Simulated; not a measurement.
**TiO: single-point calculation (part 1 of 2)**

System: TiO (slab, 16 atoms in the cell).
Method: DFT PBE+D3(BJ), scalar-relativistic, plane waves, PAW, spin-polarised.

The structure derives from an entry of the Crystallography Open Database. It belongs to a series of runs on one base structure; here: the slab alone at its places under the adsorbate. Figures and captions count atoms from 1; the log counts them from 0 in places.

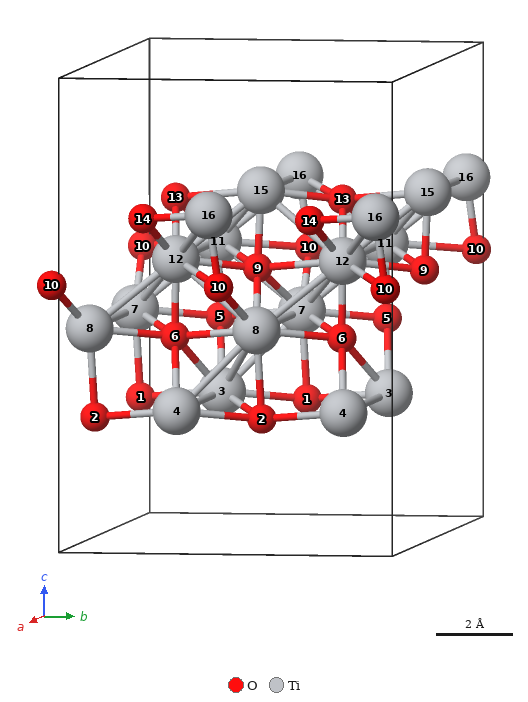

Fig. 1: The input geometry (ball-and-stick view of the 1 × 2 repeat of the cell, with the vacuum cut short, seen slightly off an axis; atoms are numbered from 1 in the order of the input).

Results in brief:

- outcome: converged
- electrons treated: 144
- free energy: −24548.9835 eV
- work function, top face: 3.22 eV
- work function, bottom face: 3.61 eV
- Fermi energy: 0.844 eV
- gap on the k-point mesh: none (metallic)
- net moment of the cell: 4.00 μB
- integrated absolute moment: 5.43 μB
- work function (upper face): 3.22 eV
- largest force (length of the vector): 2.720 eV/Å
- hardware: 4 threads of Arm Neoverse N1, 98 GiB of memory available, shared host
- wall time: 4.9 min (CPU time 19 min)
- peak memory: 2.6 GiB

Input file:
```yaml
crystal:
  lattice:
    - [6.0619974, 0.0, 0.0]
    - [-1.51549935, 4.16808303, 0.0]
    - [0.0, 0.0, 29.3168242013]
  atoms:
    - { symbol: O, position: [0.27372751, 0.09491004, 0.3411010664] }
    - { symbol: O, position: [0.77372751, 0.09491004, 0.3411010664] }
    - { symbol: Ti, position: [0.41525279, 0.66101116, 0.3526927965], spin: 1.0 }
    - { symbol: Ti, position: [0.91525279, 0.66101116, 0.3526927965], spin: 0.99 }
    - { symbol: O, position: [0.122879185, 0.49151674, 0.4106514716] }
    - { symbol: O, position: [0.622879185, 0.49151674, 0.4106514716] }
    - { symbol: Ti, position: [0.264404465, 0.05761785, 0.4222432099], spin: -0.21 }
    - { symbol: Ti, position: [0.764404465, 0.05761785, 0.4222432099], spin: -0.19 }
    - { symbol: O, position: [0.4829287053, 0.9111080174, 0.4692895181] }
    - { symbol: O, position: [0.9847519355, 0.9502921632, 0.4698488235] }
    - { symbol: Ti, position: [0.1255834818, 0.4790122365, 0.4803964971] }
    - { symbol: Ti, position: [0.6154857423, 0.4935018766, 0.4815882282] }
    - { symbol: O, position: [0.3332381925, 0.3383570344, 0.5277654297] }
    - { symbol: O, position: [0.8552614605, 0.4269146379, 0.5275896126] }
    - { symbol: Ti, position: [0.4504393892, 0.9130973612, 0.539679119], spin: 0.78 }
    - { symbol: Ti, position: [0.9958649655, 0.8967067717, 0.5366729258] }
basis:
  ecutwfc: 420.0
  fft_grid_basis: typed
kpoints:
  mp_grid: { grid: [5, 6, 1] }
hamiltonian:
  xc: pbe
  dispersion: d3bj
  pseudopotentials: { kind: paw }
scf:
  occupations: { method: gaussian, width: 0.05 }
output:
  forces: true
  eigenvalues: true
  populations: true
  write_density: true
  volumetric_format: npy
efield:
  axis: 3
  dipole_correction: true
  ramp_width: 0.04
magnetization:
  spin_polarized: true
```

Launch command:
```bash
dft run input.yaml --threads 4 --pin off --max-ram 8847MiB --backend cpu --events-out ev --progress --plain --runs-dir out
```

What the program printed:
```
Engine: dft, aarch64-unknown-linux-gnu
Pseudopotentials: kind: paw
Pseudopotential: O, paw, valence charge 6, recommended cutoff 420 eV (normal), O.paw
Pseudopotential: Ti, paw, valence charge 12, recommended cutoff 420 eV (normal), Ti.paw
Functional definition: PBE
  parameter kappa = 0.804
  parameter beta = 0.06672455060314922
  exchange = pbe_x(kappa = kappa, mu = beta*pi^2/3)
  correlation = pbe_c(beta = beta)
Crystal: 16 atoms, lattice volume = 740.746 Å³
Basis set: ecut = 420 eV, 14499 PW (Γ), exchange–correlation on 90×60×400 points (8 copies of the dense FFT grid, shifted against one another)
Bands: 90, of which v1, the nominal top of the filled ones, is band 72 counted from 1 (71 counted from 0)
Symmetry: 1 space group operations
k-points: 16 of 30 (time reversal used)
Non-local potential: O, projectors of the file, l = 0: 2, l = 1: 2, l = 2: 1
Non-local potential: Ti, projectors of the file, l = 0: 3, l = 1: 2, l = 2: 3, l = 3: 1
PAW form: soft (Blöchl's): semilocal exchange-correlation on the pseudo side does not see the compensation charge
PAW one-centre angular grid: O, 110 points (default); XC on 64 Gauss nodes
PAW one-centre angular grid: Ti, 590 points (default); XC on 64 Gauss nodes
Initial density: superposition of atomic densities (neutral atoms: chi_scale 0, normalization atom)
Starting moments: Σ|m| = 3.17 μB on 5 of 16 sites
Initial wavefunctions: pseudopotential atomic-orbital guess
Functional: x = pbe(κ = 0.804, μ = 0.2195149727645171), c = pbe(β = 0.06672455060314922)
SCF iter   1: F=—  HF=-24562.723419 eV  |F-HF|=—  |Δ(HF+E_count)|=         —  Δρ=4.09e-2 (↑4.09e-2 ↓3.78e-2)  dr2=7.13e1  dr2_m=3.34e-1  M=1.698 μB ∫|m|=2.076 μB  β_m=1.00  ethr=3.10e-3  p=0.000 e·Å  D=2.71e-7 V/Å  ΔV_dip=-0.00 eV  dr2_dipole=6.46e-1  V_vac-E_F(+/−)=6.52/6.52 eV  ⟨swp⟩=9.2  Hψ=13313  notcnv=0
Mixer restart at iter 1: flushing history
efield: sawtooth ramp at fractional position 0.9204 (placed from the atoms, in the widest stretch of the axis that holds none; the zero of the levels goes with the place), width 0.0400; the density the first Hamiltonian is built on has a dipole p = 0.000 e·Å; the dipole correction subtracts the counter field D = 2.71e-7 V/Å, which shifts the + side's vacuum level by -0.00 eV against the − side's; the planar-averaged density in the ramp window peaks in size at 9.6e-7 e/Å³
preconditioner: auto → LDOS  [metal: Δε(μ)=0.007 eV  Ē_g=6.978 eV  σ=0.050 eV  W_gap=0.08  n_scr=104 (ndim 8)  ℏωp=10.9 eV  f_vac=0.668  D(μ)=14.44/eV (n_scr^D=90)]
spin=Collinear: LDOS preconditioning applied to the charge; magnetization (m = ρ↑ − ρ↓) channel mixes plain (no charge-response kernel on spin).
SCF iter   2: F=—  HF=-24553.055322 eV  |F-HF|=—  |Δ(HF+E_count)|=    9.67e0  Δρ=2.12e-2 (↑1.98e-2 ↓2.12e-2)  dr2=2.45e1  dr2_m=6.49e-2  M=2.392 μB ∫|m|=2.589 μB  β_m=0.44  ethr=3.10e-3  p=0.077 e·Å  D=1.87e-2 V/Å  ΔV_dip=-0.55 eV  dr2_dipole=1.45e-1  V_vac-E_F(+/−)=5.15/5.69 eV  ⟨swp⟩=3.4  Hψ=5496  notcnv=0  defer=345
density mixer auto → msr1: a metal under ldos (density of states about μ 1.92 of a free-electron gas's, 104 screened modes)
SCF iter   3: F=—  HF=-24548.765433 eV  |F-HF|=—  |Δ(HF+E_count)|=    4.29e0  Δρ=8.65e-3 (↑7.17e-3 ↓8.65e-3)  dr2=2.83e0  dr2_m=1.33e-1  M=2.715 μB ∫|m|=2.914 μB  β_m=0.56  ethr=3.10e-3  p=0.208 e·Å  D=5.08e-2 V/Å  ΔV_dip=-1.49 eV  dr2_dipole=3.87e-1  V_vac-E_F(+/−)=3.08/4.57 eV  ⟨swp⟩=5.2  Hψ=5448  notcnv=0  defer=369
SCF iter   4: F=—  HF=-24548.764283 eV  |F-HF|=—  |Δ(HF+E_count)|=   1.15e-3  Δρ=4.18e-3 (↑3.81e-3 ↓4.18e-3)  dr2=2.63e-1  dr2_m=6.18e-2  M=2.951 μB ∫|m|=3.304 μB  β_m=0.68  ethr=1.97e-3  p=0.145 e·Å  D=3.55e-2 V/Å  ΔV_dip=-1.04 eV  dr2_dipole=5.42e-2  V_vac-E_F(+/−)=2.99/4.03 eV  ⟨swp⟩=3.7  Hψ=4381  notcnv=0  defer=375
SCF iter   5: F=—  HF=-24548.926479 eV  |F-HF|=—  |Δ(HF+E_count)|=         —  Δρ=4.11e-3 (↑3.89e-3 ↓4.11e-3)  dr2=2.22e-1  dr2_m=7.13e-2  M=3.439 μB ∫|m|=3.954 μB  β_m=0.68  ethr=1.83e-4  p=0.105 e·Å  D=2.56e-2 V/Å  ΔV_dip=-0.75 eV  dr2_dipole=2.00e-2  V_vac-E_F(+/−)=3.08/3.83 eV  ⟨swp⟩=4.9  Hψ=5288  notcnv=0  defer=375
SCF iter   6: F=—  HF=-24548.967742 eV  |F-HF|=—  |Δ(HF+E_count)|=   4.13e-2  Δρ=3.63e-3 (↑3.23e-3 ↓3.63e-3)  dr2=1.23e-1  dr2_m=6.06e-2  M=3.786 μB ∫|m|=4.488 μB  β_m=0.84  ethr=1.54e-4  p=0.078 e·Å  D=1.90e-2 V/Å  ΔV_dip=-0.56 eV  dr2_dipole=1.69e-2  V_vac-E_F(+/−)=3.14/3.69 eV  ⟨swp⟩=4.1  Hψ=4914  notcnv=0  defer=371
SCF iter   7: F=—  HF=-24549.039941 eV  |F-HF|=—  |Δ(HF+E_count)|=   7.22e-2  Δρ=3.87e-3 (↑3.87e-3 ↓3.74e-3)  dr2=3.68e-1  dr2_m=1.66e-2  M=3.868 μB ∫|m|=4.794 μB  β_m=0.37  ethr=8.54e-5  p=0.058 e·Å  D=1.41e-2 V/Å  ΔV_dip=-0.41 eV  dr2_dipole=2.88e-3  V_vac-E_F(+/−)=3.19/3.60 eV  ⟨swp⟩=4.2  Hψ=5642  notcnv=0  defer=367
SCF iter   8: F=—  HF=-24548.978513 eV  |F-HF|=—  |Δ(HF+E_count)|=   6.14e-2  Δρ=1.11e-3 (↑1.11e-3 ↓7.51e-4)  dr2=1.29e-2  dr2_m=3.22e-3  M=3.969 μB ∫|m|=5.099 μB  β_m=0.54  ethr=8.54e-5  p=0.038 e·Å  D=9.25e-3 V/Å  ΔV_dip=-0.27 eV  dr2_dipole=2.64e-4  V_vac-E_F(+/−)=3.28/3.55 eV  ⟨swp⟩=4.1  Hψ=4932  notcnv=0  defer=353
SCF iter   9: F=—  HF=-24548.980009 eV  |F-HF|=—  |Δ(HF+E_count)|=   1.50e-3  Δρ=7.41e-4 (↑7.41e-4 ↓6.13e-4)  dr2=4.92e-3  dr2_m=2.20e-3  M=3.987 μB ∫|m|=5.211 μB  β_m=0.67  ethr=8.96e-6  p=0.037 e·Å  D=9.12e-3 V/Å  ΔV_dip=-0.27 eV  dr2_dipole=8.86e-4  V_vac-E_F(+/−)=3.27/3.53 eV  ⟨swp⟩=3.1  Hψ=4843  notcnv=0  defer=343
SCF iter  10: F=—  HF=-24548.981703 eV  |F-HF|=—  |Δ(HF+E_count)|=   1.69e-3  Δρ=6.05e-4 (↑6.05e-4 ↓6.01e-4)  dr2=3.80e-3  dr2_m=1.80e-3  M=3.984 μB ∫|m|=5.227 μB  β_m=0.65  ethr=3.42e-6  p=0.045 e·Å  D=1.10e-2 V/Å  ΔV_dip=-0.32 eV  dr2_dipole=1.07e-5  V_vac-E_F(+/−)=3.24/3.56 eV  ⟨swp⟩=2.9  Hψ=5221  notcnv=0  defer=341
SCF iter  11: F=—  HF=-24548.983175 eV  |F-HF|=—  |Δ(HF+E_count)|=   1.47e-3  Δρ=5.42e-4 (↑5.42e-4 ↓4.33e-4)  dr2=2.84e-3  dr2_m=1.21e-3  M=3.994 μB ∫|m|=5.321 μB  β_m=0.46  ethr=2.64e-6  p=0.051 e·Å  D=1.24e-2 V/Å  ΔV_dip=-0.36 eV  dr2_dipole=2.46e-4  V_vac-E_F(+/−)=3.22/3.58 eV  ⟨swp⟩=3.0  Hψ=5251  notcnv=0  defer=341
SCF iter  12: F=—  HF=-24548.983196 eV  |F-HF|=—  |Δ(HF+E_count)|=   2.16e-5  Δρ=3.20e-4 (↑2.06e-4 ↓3.20e-4)  dr2=2.68e-3  dr2_m=3.53e-4  M=4.000 μB ∫|m|=5.430 μB  β_m=0.52  ethr=1.97e-6  p=0.050 e·Å  D=1.23e-2 V/Å  ΔV_dip=-0.36 eV  dr2_dipole=6.81e-4  V_vac-E_F(+/−)=3.23/3.59 eV  ⟨swp⟩=2.9  Hψ=5544  notcnv=0  defer=341
SCF iter  13: F=—  HF=-24548.983438 eV  |F-HF|=—  |Δ(HF+E_count)|=   2.42e-4  Δρ=1.47e-4 (↑1.47e-4 ↓1.31e-4)  dr2=3.64e-4  dr2_m=7.11e-5  M=3.999 μB ∫|m|=5.410 μB  β_m=0.45  ethr=1.86e-6  p=0.053 e·Å  D=1.29e-2 V/Å  ΔV_dip=-0.38 eV  dr2_dipole=3.49e-5  V_vac-E_F(+/−)=3.22/3.60 eV  ⟨swp⟩=2.0  Hψ=3428  notcnv=0  defer=341
SCF iter  14: F=—  HF=-24548.983422 eV  |F-HF|=—  |Δ(HF+E_count)|=   1.60e-5  Δρ=9.71e-5 (↑9.71e-5 ↓8.58e-5)  dr2=1.44e-4  dr2_m=4.16e-5  M=3.999 μB ∫|m|=5.400 μB  β_m=0.43  ethr=2.52e-7  p=0.055 e·Å  D=1.34e-2 V/Å  ΔV_dip=-0.39 eV  dr2_dipole=3.23e-5  V_vac-E_F(+/−)=3.22/3.61 eV  ⟨swp⟩=3.0  Hψ=4968  notcnv=0  defer=341
SCF iter  15: F=—  HF=-24548.983438 eV  |F-HF|=—  |Δ(HF+E_count)|=   1.55e-5  Δρ=5.10e-5 (↑5.10e-5 ↓4.19e-5)  dr2=2.47e-5  dr2_m=1.17e-5  M=3.999 μB ∫|m|=5.409 μB  β_m=0.72  ethr=9.97e-8  p=0.054 e·Å  D=1.33e-2 V/Å  ΔV_dip=-0.39 eV  dr2_dipole=6.28e-6  V_vac-E_F(+/−)=3.22/3.61 eV  ⟨swp⟩=2.0  Hψ=3327  notcnv=0  defer=341
SCF iter  16: F=—  HF=-24548.983459 eV  |F-HF|=—  |Δ(HF+E_count)|=   2.15e-5  Δρ=3.10e-5 (↑3.10e-5 ↓2.85e-5)  dr2=2.89e-5  dr2_m=1.31e-6  M=3.999 μB ∫|m|=5.416 μB  β_m=0.58  ethr=1.71e-8  p=0.054 e·Å  D=1.32e-2 V/Å  ΔV_dip=-0.39 eV  dr2_dipole=1.70e-6  V_vac-E_F(+/−)=3.22/3.61 eV  ⟨swp⟩=3.0  Hψ=4510  notcnv=0  defer=341
SCF iter  17: F=—  HF=-24548.983458 eV  |F-HF|=—  |Δ(HF+E_count)|=   1.26e-6  Δρ=1.47e-5 (↑1.47e-5 ↓1.27e-5)  dr2=5.78e-6  dr2_m=4.37e-7  M=3.999 μB ∫|m|=5.417 μB  β_m=0.51  ethr=1.71e-8  p=0.054 e·Å  D=1.31e-2 V/Å  ΔV_dip=-0.39 eV  dr2_dipole=4.93e-7  V_vac-E_F(+/−)=3.22/3.61 eV  ⟨swp⟩=2.0  Hψ=3967  notcnv=0  defer=341
SCF iter  18: F=—  HF=-24548.983457 eV  |F-HF|=—  |Δ(HF+E_count)|=   4.00e-7  Δρ=6.74e-6 (↑6.74e-6 ↓5.34e-6)  dr2=3.28e-7  dr2_m=1.77e-7  M=3.999 μB ∫|m|=5.419 μB  β_m=0.64  ethr=4.01e-9  p=0.054 e·Å  D=1.31e-2 V/Å  ΔV_dip=-0.38 eV  dr2_dipole=2.19e-8  V_vac-E_F(+/−)=3.22/3.61 eV  ⟨swp⟩=2.3  Hψ=4002  notcnv=0  defer=341
SCF iter  19: F=—  HF=-24548.983458 eV  |F-HF|=—  |Δ(HF+E_count)|=   7.89e-7  Δρ=4.78e-6 (↑4.46e-6 ↓4.78e-6)  dr2=4.60e-7  dr2_m=3.94e-8  M=3.999 μB ∫|m|=5.419 μB  β_m=0.56  ethr=2.27e-10  p=0.054 e·Å  D=1.31e-2 V/Å  ΔV_dip=-0.38 eV  dr2_dipole=2.56e-12  V_vac-E_F(+/−)=3.22/3.61 eV  ⟨swp⟩=3.8  Hψ=6371  notcnv=0  defer=341
SCF iter  20: F=—  HF=-24548.983458 eV  |F-HF|=—  |Δ(HF+E_count)|=   1.46e-7  Δρ=2.50e-6 (↑2.50e-6 ↓2.03e-6)  dr2=7.12e-8  dr2_m=2.13e-8  M=3.999 μB ∫|m|=5.419 μB  β_m=0.59  ethr=2.27e-10  p=0.054 e·Å  D=1.31e-2 V/Å  ΔV_dip=-0.38 eV  dr2_dipole=4.67e-9  V_vac-E_F(+/−)=3.22/3.61 eV  ⟨swp⟩=2.0  Hψ=4162  notcnv=0  defer=341
SCF iter  21: F=-24548.983458 eV  HF=-24548.983458 eV  |F-HF|=3.43e-8  |Δ(HF+E_count)|=   1.63e-7  Δρ=1.78e-6 (↑1.78e-6 ↓1.30e-6)  dr2=7.13e-8  dr2_m=5.32e-9  M=3.999 μB ∫|m|=5.419 μB  ethr=4.95e-11  p=0.054 e·Å  D=1.31e-2 V/Å  ΔV_dip=-0.38 eV  dr2_dipole=1.99e-9  V_vac-E_F(+/−)=3.22/3.61 eV  ⟨swp⟩=20.8  Hψ=17806  notcnv=0
SCF 1 converged in 21 iterations: F = -24548.983458 eV  dr2 = 7.13e-8
  greatest PAW one-centre occupation: 0.999 electrons in one spin orbital (limit 2), on the Ti atom at site 7 (counted from 0), in its partial waves of l = 0
```

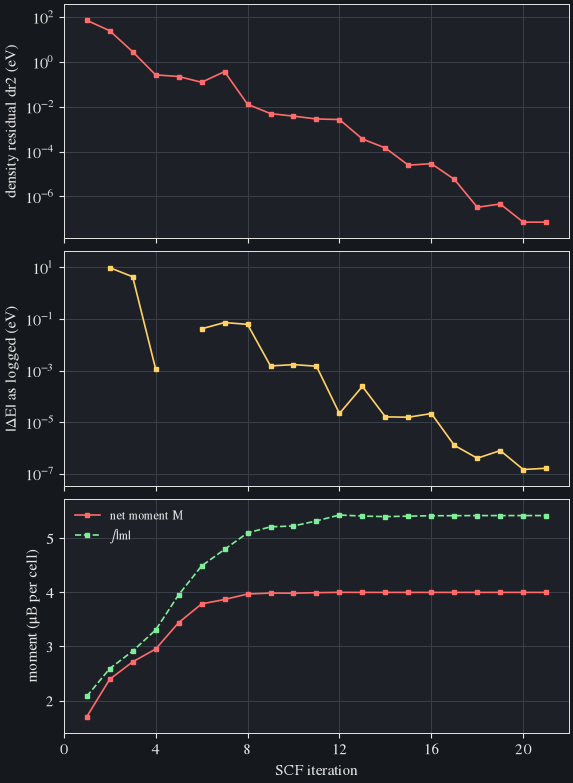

Fig. 2: Convergence of the self-consistent field: density residual dr2, size of the energy change and magnetic moment against the SCF iteration. The residual comes down, with one marked jump up, by a factor of about 3, at step 7. The net moment goes from 1.7 to 4.0 μB per cell.
